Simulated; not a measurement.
**Geometry relaxation of P8F (part 1 of 3)**

System: P8F (slab, 9 atoms in the cell).
Method: DFT PBE+D3(BJ), scalar-relativistic, plane waves, PAW, no spin polarisation.

The structure derives from an entry of the Crystallography Open Database. The input holds or restrains some coordinates. Forces given for the steps count only the free coordinates. It belongs to a series of runs on one base structure; here: F over the place (1/4, 1/4) of the surface cell, its height relaxed.

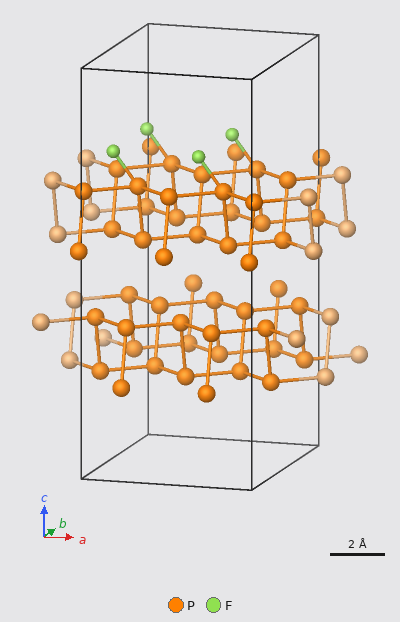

The structure as given in the input (ball-and-stick view of the 2 × 2 repeat of the cell, with the vacuum cut short, seen slightly off an axis; neighbours outside the cell are drawn fainter). An atom can appear more than once, as a periodic image.

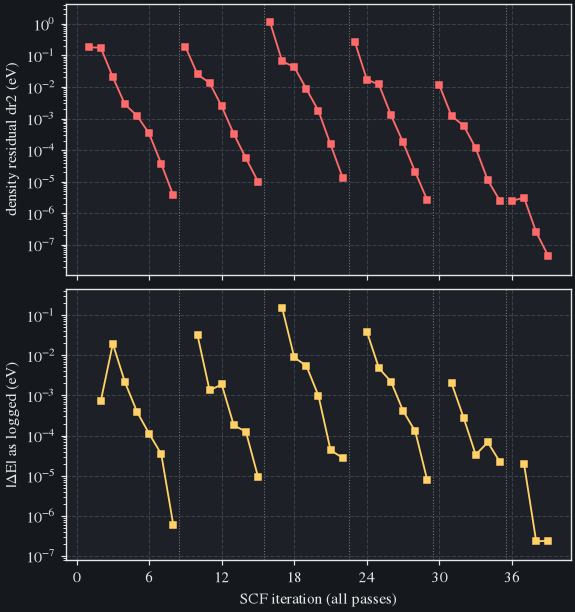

Convergence of the self-consistent field: density residual dr2 and size of the energy change against the SCF iteration. The dotted lines part the SCF passes of the relaxation: geometry steps, rejected trials and re-solves on a re-selected basis. The 6 passes take 4 to 8 iterations each, 39 in all.

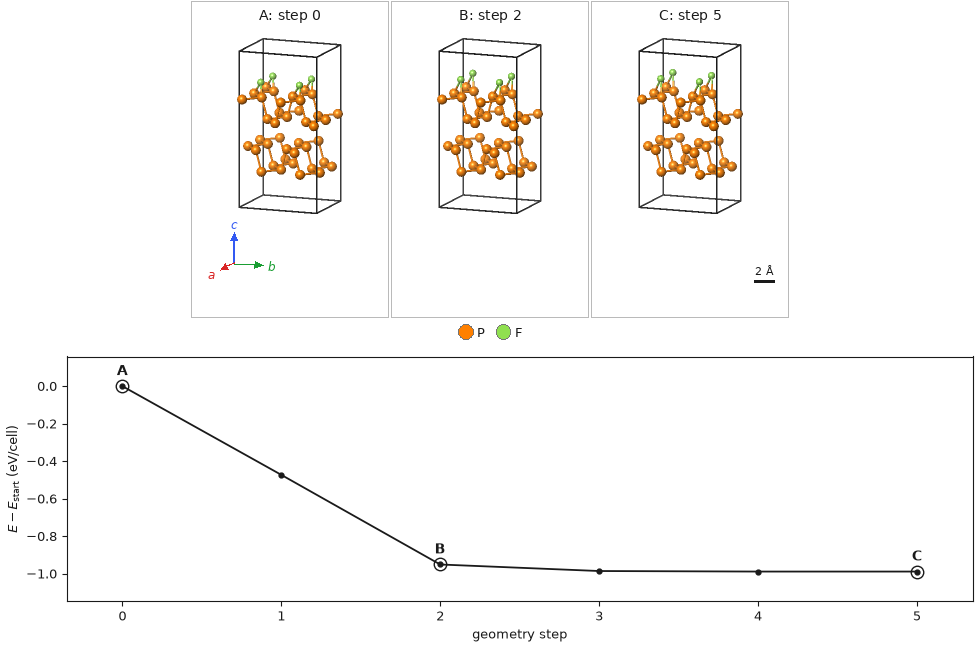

Frames of the restrained relaxation (ball-and-stick view of the 2 × 2 repeat of the cell, with the vacuum cut short, seen slightly off an axis) above the curves, on which the letters mark them (the first geometry is step 0 here and step 1 in the log).

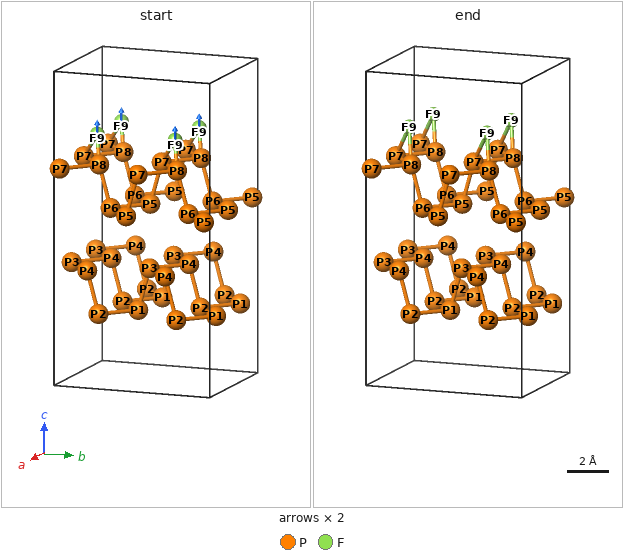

Before (left) and after (right) the restrained relaxation, at one scale (ball-and-stick view of the 2 × 2 repeat of the cell, with the vacuum cut short, seen slightly off an axis). The blue arrows give the displacements, magnified 2 times. Over 5 geometry steps the energy falls by 0.988 eV per cell of the calculation. The largest force component goes from 6.2 to 0.01 eV/Å. The atom that moves furthest is F9 (0.37 Å). P stays in place. The lattice vectors keep their values. Among the contacts that change: P8–F9 1.651 → 1.964 Å, P7–F9 1.904 → 2.181 Å. Among the angles that change: P7–F9–P8 76.9° → 64.5°, P8–P7–F9 46.4° → 53.0°, P5–P7–F9 146.7° → 153.0°. (Atoms are counted from 1 in the order of the input.)

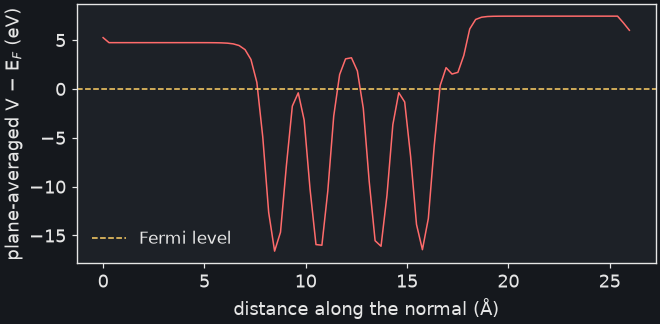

Plane average of the electrostatic potential energy of an electron across the cell, from the Fermi level. The vacuum level lies 7.44 eV above the Fermi level on the upper side and 4.73 eV on the lower.

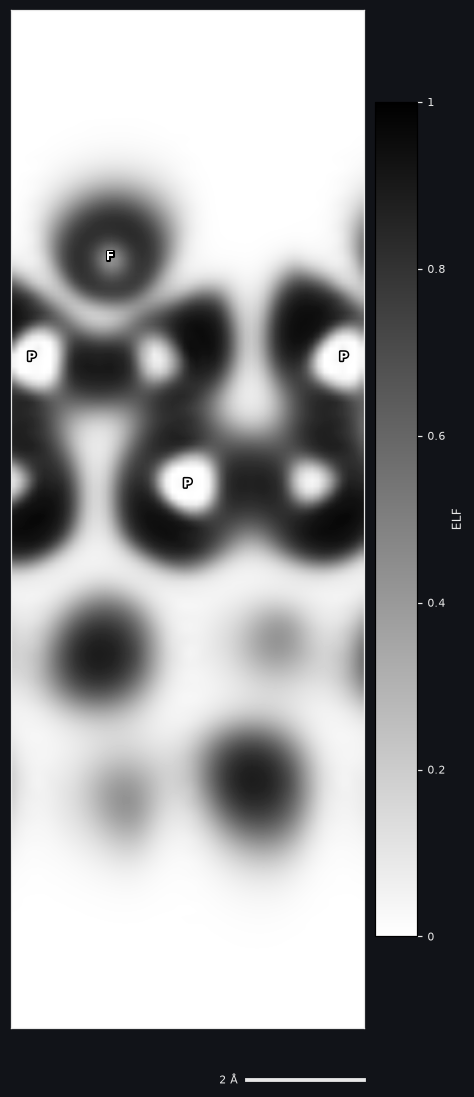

ELF on the (11̄0) plane of the calculation cell, a cut from vacuum to vacuum. Core electrons are frozen (PAW), so the fields are smoothed inside the atomic spheres.

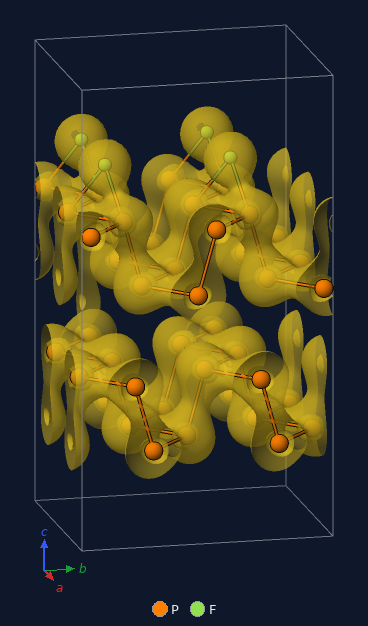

Isosurface of the valence pseudo-density at 0.5 e/Å³ (yellow), seen slightly off an axis. Sticks mark near contacts. At this value the density is joined into sheets; it holds about 50 % of the electrons treated as valence. It is pinched off along the P–F (2.18 Å) contacts. On the grid the lowest density along these lines, outside the cores, is 0.62 e/Å³ (P–F, 1.96 Å), 0.77 e/Å³ (P–P, 2.22 Å) and 0.41 e/Å³ (P–F, 2.18 Å).

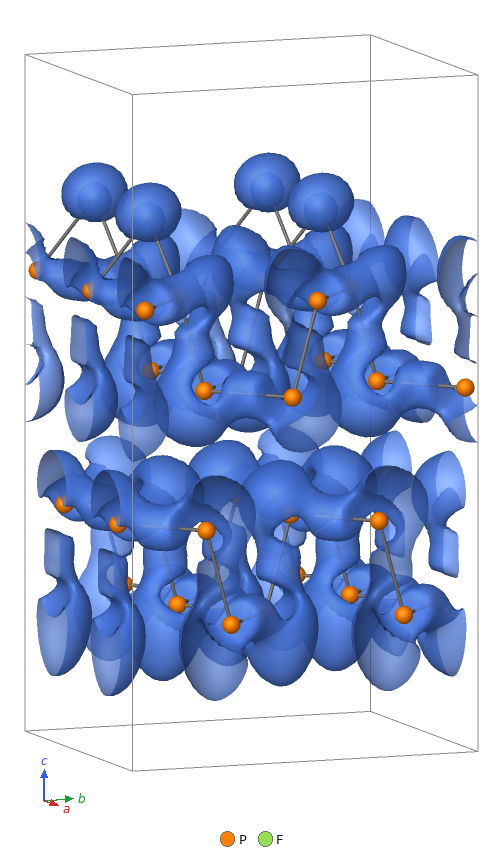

Isosurface of the electron localisation function at 0.75 (blue), seen slightly off an axis. Core shells and regions of very low density are left out. Sticks mark near contacts. Values along the shortest contacts: P–F (1.96 Å): the ELF peaks at about 0.75 between the atoms. P–P (2.22 Å): the ELF peaks at about 0.90 between the atoms (localised, shared-pair bonding).

These pictures come from the run below.

**Input file**
```yaml
crystal:
  lattice:
    - [3.3225242949, 0.0, 0.0]
    - [0.0, 4.1668621241, 0.0]
    - [0.0, 0.0, 26.2641153213]
  atoms:
    - { symbol: P, position: [0.5, 0.9280971978, 0.3236354964] }
    - { symbol: P, position: [0.0, 0.5719028022, 0.3236354964] }
    - { symbol: P, position: [0.5, 0.0719028022, 0.4061950995] }
    - { symbol: P, position: [0.0, 0.4280971978, 0.4061950995] }
    - { symbol: P, position: [0.0, 0.9278178114, 0.5173263512] }
    - { symbol: P, position: [0.5, 0.5721821886, 0.5173263512] }
    - { symbol: P, position: [0.0, 0.073235927, 0.5997013589] }
    - { symbol: P, position: [0.5, 0.426764073, 0.5997013589] }
    - { symbol: F, position: [0.25, 0.323235927, 0.6514830384] }
basis:
  ecutwfc: 420
kpoints:
  mp_grid: { grid: [9, 7, 1] }
hamiltonian:
  xc: pbe
  dispersion: d3bj
scf:
  occupations: { method: gaussian, width: 0.1 }
output:
  forces: true
  eigenvalues: true
  write_density: true
  write_potential: true
  elf: true
  volumetric_format: npy
relax:
  adjacent_minimum: "off"
  f_tol: 0.02
  max_steps: 25
  constraints: [{ sites: [0, 1, 2, 3, 4, 5, 6, 7] }, { site: 8, fix: xy }]
efield:
  axis: 3
  dipole_correction: true
  ramp_width: 0.04
```

Launched with:
```bash
dft run input.yaml --threads 1 --pin off --max-ram 3072MiB --backend cpu --events-out ev --progress --plain --runs-dir out
```

**Output**
```
Engine: dft, aarch64-unknown-linux-gnu
Pseudopotentials: kind: paw
Pseudopotential: P, paw, valence charge 5, recommended cutoff 420 eV (normal), P.paw
Pseudopotential: F, paw, valence charge 7, recommended cutoff 420 eV (normal), F.paw
Functional definition: PBE
  parameter kappa = 0.804
  parameter beta = 0.06672455060314922
  exchange = pbe_x(kappa = kappa, mu = beta*pi^2/3)
  correlation = pbe_c(beta = beta)
Crystal: 9 atoms, lattice volume = 363.614 Å³
Basis set: ecut = 420 eV, 7065 PW (Γ), exchange–correlation on 48×60×360 points (8 copies of the dense FFT grid, shifted against one another)
Bands: 33, of which v1, the nominal top of the filled ones, is band 24 counted from 1 (23 counted from 0)
Symmetry: 1 space group operations
Space group: P1 (ITA 1), of the structure as read, at distance tolerance 7.1e-5 Å
k-points: 32 of 63 (time reversal used)
Non-local potential: P, projectors of the file, l = 0: 2, l = 1: 2, l = 2: 2
Non-local potential: F, projectors of the file, l = 0: 2, l = 1: 2, l = 2: 1
PAW form: soft (Blöchl's): semilocal exchange-correlation on the pseudo side does not see the compensation charge
PAW one-centre angular grid: P, 110 points (default); XC on 64 Gauss nodes
PAW one-centre angular grid: F, 110 points (default); XC on 64 Gauss nodes
Initial density: superposition of atomic densities (neutral atoms: chi_scale 0, normalization atom), corrected by the library's trained network
Initial wavefunctions: pseudopotential atomic-orbital guess
Functional: x = pbe(κ = 0.804, μ = 0.2195149727645171), c = pbe(β = 0.06672455060314922)
SCF iter   1: F=—  HF=-6853.824553 eV  |F-HF|=—  |Δ(HF+E_count)|=         —  Δρ=3.57e-3  dr2=1.80e-1  ethr=1.77e-3  p=-0.033 e·Å  D=-1.66e-2 V/Å  ΔV_dip=0.44 eV  dr2_dipole=4.77e-2  V_vac-E_F(+/−)=4.66/4.22 eV  ⟨swp⟩=10.5  Hψ=7334  notcnv=0
efield: sawtooth ramp at fractional position 0.9676 (placed from the atoms, in the widest stretch of the axis that holds none; the zero of the levels goes with the place), width 0.0400; the density the first Hamiltonian is built on has a dipole p = -0.033 e·Å; the dipole correction subtracts the counter field D = -1.66e-2 V/Å, which shifts the + side's vacuum level by +0.44 eV against the − side's; the planar-averaged density in the ramp window peaks in size at 7.0e-6 e/Å³
preconditioner: auto → LDOS  [metal: Δε(μ)=0.036 eV  Ē_g=9.405 eV  σ=0.100 eV  W_gap=0.20  n_scr=44 (ndim 8)  ℏωp=13.1 eV  f_vac=0.556  D(μ)=3.46/eV (n_scr^D=10)  β→1.0]
SCF iter   2: F=—  HF=-6853.825271 eV  |F-HF|=—  |Δ(HF+E_count)|=   7.18e-4  Δρ=2.38e-3  dr2=1.77e-1  ethr=3.83e-4  p=0.014 e·Å  D=6.93e-3 V/Å  ΔV_dip=-0.18 eV  dr2_dipole=4.50e-2  V_vac-E_F(+/−)=4.85/5.03 eV  ⟨swp⟩=3.4  Hψ=1952  notcnv=0  defer=85
SCF iter   3: F=—  HF=-6853.805782 eV  |F-HF|=—  |Δ(HF+E_count)|=   1.95e-2  Δρ=1.08e-3  dr2=2.05e-2  ethr=3.76e-4  p=-0.020 e·Å  D=-1.01e-2 V/Å  ΔV_dip=0.27 eV  dr2_dipole=3.39e-3  V_vac-E_F(+/−)=4.83/4.56 eV  ⟨swp⟩=2.3  Hψ=1392  notcnv=0  defer=85
SCF iter   4: F=—  HF=-6853.803633 eV  |F-HF|=—  |Δ(HF+E_count)|=   2.15e-3  Δρ=5.97e-4  dr2=2.81e-3  ethr=4.35e-5  p=-0.010 e·Å  D=-5.18e-3 V/Å  ΔV_dip=0.14 eV  dr2_dipole=2.47e-5  V_vac-E_F(+/−)=4.83/4.69 eV  ⟨swp⟩=2.1  Hψ=1239  notcnv=0  defer=85
SCF iter   5: F=—  HF=-6853.803241 eV  |F-HF|=—  |Δ(HF+E_count)|=   3.92e-4  Δρ=3.22e-4  dr2=1.23e-3  ethr=5.97e-6  p=-0.012 e·Å  D=-5.79e-3 V/Å  ΔV_dip=0.15 eV  dr2_dipole=1.30e-4  V_vac-E_F(+/−)=4.83/4.68 eV  ⟨swp⟩=2.0  Hψ=1462  notcnv=0  defer=54
SCF iter   6: F=—  HF=-6853.803130 eV  |F-HF|=—  |Δ(HF+E_count)|=   1.12e-4  Δρ=1.56e-4  dr2=3.36e-4  ethr=2.61e-6  p=-0.010 e·Å  D=-5.18e-3 V/Å  ΔV_dip=0.14 eV  dr2_dipole=8.71e-5  V_vac-E_F(+/−)=4.83/4.69 eV  ⟨swp⟩=2.1  Hψ=1383  notcnv=0  defer=54
SCF iter   7: F=—  HF=-6853.803095 eV  |F-HF|=—  |Δ(HF+E_count)|=   3.48e-5  Δρ=5.21e-5  dr2=3.70e-5  ethr=7.16e-7  p=-0.011 e·Å  D=-5.48e-3 V/Å  ΔV_dip=0.14 eV  dr2_dipole=1.00e-5  V_vac-E_F(+/−)=4.83/4.68 eV  ⟨swp⟩=2.3  Hψ=1533  notcnv=0  defer=54
SCF iter   8: F=-6853.803092 eV  HF=-6853.803095 eV  |F-HF|=2.65e-6  |Δ(HF+E_count)|=   5.91e-7  Δρ=1.62e-5  dr2=3.66e-6  ethr=2.13e-8  p=-0.011 e·Å  D=-5.54e-3 V/Å  ΔV_dip=0.15 eV  dr2_dipole=5.22e-7  V_vac-E_F(+/−)=4.83/4.68 eV  ⟨swp⟩=21.6  Hψ=12807  notcnv=0
SCF 1 converged in 8 iterations: F = -6853.803092 eV  dr2 = 3.66e-6
  Residual-converged pass: ⟨swp⟩=1.2  Hψ=1193  notcnv=0  max |occ|·‖R‖ = 7.0e-9 eV (tolerance 1.0e-8 eV)  dr2=3.66e-6  dr2_onsite=2.18e-8  max |Δocc| = 2.6e-10
  greatest PAW one-centre occupation: 0.940 electrons in one spin orbital (limit 2), on the F atom at site 8 (counted from 0), in its partial waves of l = 0
relax step   1: F+E_penalty+E_count = -6853.80309185 eV  Δ(F+E_penalty+E_count) = +0.000e0 eV  max|allowed force component| = 6.219e0 eV/Å  Δτ_max = 0.0000 Å  (8 SCF iters, dr2 threshold 1.00e-5 eV, accepted)
Initial density: handed on by an earlier stage of this run
Initial wavefunctions: those handed on with the density
iter 1 solved again at ethr=3.94e-4 eV; its pass at ethr=3.10e-3 eV (dr2=1.85e-1 eV) is discarded
SCF iter   1: F=—  HF=-6854.308056 eV  |F-HF|=—  |Δ(HF+E_count)|=         —  Δρ=4.22e-3  dr2=1.89e-1  ethr=3.94e-4  p=-0.011 e·Å  D=-5.54e-3 V/Å  ΔV_dip=0.15 eV  dr2_dipole=6.12e-2  V_vac-E_F(+/−)=4.92/4.77 eV  ⟨swp⟩=1.9  Hψ=4194  notcnv=0  defer=101
efield: sawtooth ramp at fractional position 0.9676 (handed on by an earlier solve), width 0.0400; the density the first Hamiltonian is built on has a dipole p = -0.011 e·Å; the dipole correction subtracts the counter field D = -5.54e-3 V/Å, which shifts the + side's vacuum level by +0.15 eV against the − side's; the planar-averaged density in the ramp window peaks in size at 6.4e-7 e/Å³
preconditioner: auto → LDOS  [metal: Δε(μ)=0.014 eV  Ē_g=9.358 eV  σ=0.100 eV  W_gap=0.08  n_scr=44 (ndim 8)  ℏωp=13.1 eV  f_vac=0.555  D(μ)=3.63/eV (n_scr^D=10)  β→1.0]
SCF iter   2: F=—  HF=-6854.276175 eV  |F-HF|=—  |Δ(HF+E_count)|=   3.19e-2  Δρ=2.66e-3  dr2=2.49e-2  ethr=3.94e-4  p=-0.050 e·Å  D=-2.47e-2 V/Å  ΔV_dip=0.65 eV  dr2_dipole=3.75e-3  V_vac-E_F(+/−)=5.37/4.72 eV  ⟨swp⟩=2.2  Hψ=1643  notcnv=0  defer=101
SCF iter   3: F=—  HF=-6854.277518 eV  |F-HF|=—  |Δ(HF+E_count)|=   1.34e-3  Δρ=1.28e-3  dr2=1.35e-2  ethr=5.29e-5  p=-0.051 e·Å  D=-2.56e-2 V/Å  ΔV_dip=0.67 eV  dr2_dipole=9.83e-4  V_vac-E_F(+/−)=5.37/4.70 eV  ⟨swp⟩=2.0  Hψ=1908  notcnv=0  defer=97
SCF iter   4: F=—  HF=-6854.275625 eV  |F-HF|=—  |Δ(HF+E_count)|=   1.89e-3  Δρ=6.72e-4  dr2=2.43e-3  ethr=2.88e-5  p=-0.056 e·Å  D=-2.80e-2 V/Å  ΔV_dip=0.73 eV  dr2_dipole=1.89e-4  V_vac-E_F(+/−)=5.44/4.70 eV  ⟨swp⟩=2.0  Hψ=1411  notcnv=0  defer=97
SCF iter   5: F=—  HF=-6854.275806 eV  |F-HF|=—  |Δ(HF+E_count)|=   1.81e-4  Δρ=2.30e-4  dr2=3.26e-4  ethr=5.17e-6  p=-0.059 e·Å  D=-2.94e-2 V/Å  ΔV_dip=0.77 eV  dr2_dipole=3.96e-8  V_vac-E_F(+/−)=5.46/4.69 eV  ⟨swp⟩=2.1  Hψ=1589  notcnv=0  defer=97
SCF iter   6: F=—  HF=-6854.275931 eV  |F-HF|=—  |Δ(HF+E_count)|=   1.25e-4  Δρ=7.12e-5  dr2=5.56e-5  ethr=6.93e-7  p=-0.059 e·Å  D=-2.94e-2 V/Å  ΔV_dip=0.77 eV  dr2_dipole=4.33e-7  V_vac-E_F(+/−)=5.47/4.70 eV  ⟨swp⟩=2.6  Hψ=1884  notcnv=0  defer=97
SCF iter   7: F=-6854.275932 eV  HF=-6854.275941 eV  |F-HF|=8.55e-6  |Δ(HF+E_count)|=   9.46e-6  Δρ=3.07e-5  dr2=1.01e-5  ethr=1.18e-7  p=-0.059 e·Å  D=-2.96e-2 V/Å  ΔV_dip=0.78 eV  dr2_dipole=1.80e-6  V_vac-E_F(+/−)=5.47/4.70 eV  ⟨swp⟩=23.3  Hψ=13194  notcnv=0
SCF 2 converged in 7 iterations: F = -6854.275932 eV  dr2 = 1.01e-5
  greatest PAW one-centre occupation: 0.938 electrons in one spin orbital (limit 2), on the F atom at site 8 (counted from 0), in its partial waves of l = 0
relax step   2: F+E_penalty+E_count = -6854.27593199 eV  Δ(F+E_penalty+E_count) = -4.728e-1 eV  max|allowed force component| = 4.174e0 eV/Å  Δτ_max = 0.0916 Å  (7 SCF iters, dr2 threshold 1.00e-4 eV, accepted)
iter 1 solved again at ethr=2.27e-3 eV; its pass at ethr=3.10e-3 eV (dr2=1.07e0 eV) is discarded
```

Time and hardware: the PBE+D3(BJ) relaxation behind this (9 atoms in its input) took 8.4 min (wall time) on one thread (processor not recorded). The program was a development build.
